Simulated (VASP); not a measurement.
# ZnAu: density of states

ZnAu (space group Pm3̄m, No. 221); a = 3.134 Å. Computed with r²SCAN+rVV10 in VASP (11 × 11 × 11 k-points). The cell was relaxed with r²SCAN+rVV10. Zero is the Fermi level.

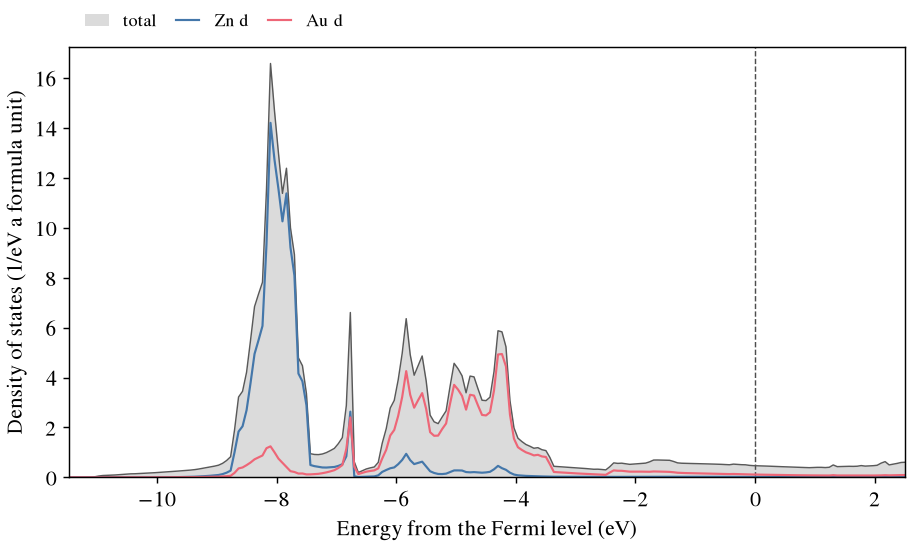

The density of states at the Fermi level is 0.47 per eV and formula unit. By $\gamma = \pi^2 k_B^2 N(E_F)/3$ this means an electronic heat capacity of 1.1 mJ/(mol K²) times the temperature, before electron–phonon coupling raises it. The filled states reach without a break from zero down to about −11.0 eV and hold 23 electrons a formula unit; taken together they are a mix of Zn d (45 %) and Au d (40 %). Of the uppermost eV alone Zn d makes up only about 5 %. Shares are parts of the total, and like the curves by orbital they count only what lies inside spheres round the atoms. The run leaves out spin–orbit coupling, which for Au splits and shifts bands noticeably.

Cost of the run (VASP, SCF and DOS, r2SCAN+rVV10, ZnAu, 2 atoms, k-mesh 11×11×11, cutoff 400 eV): 39 s of wall time on 2 MPI ranks of Intel Xeon Platinum 8375C at 2.90GHz (Ice Lake), shared host.
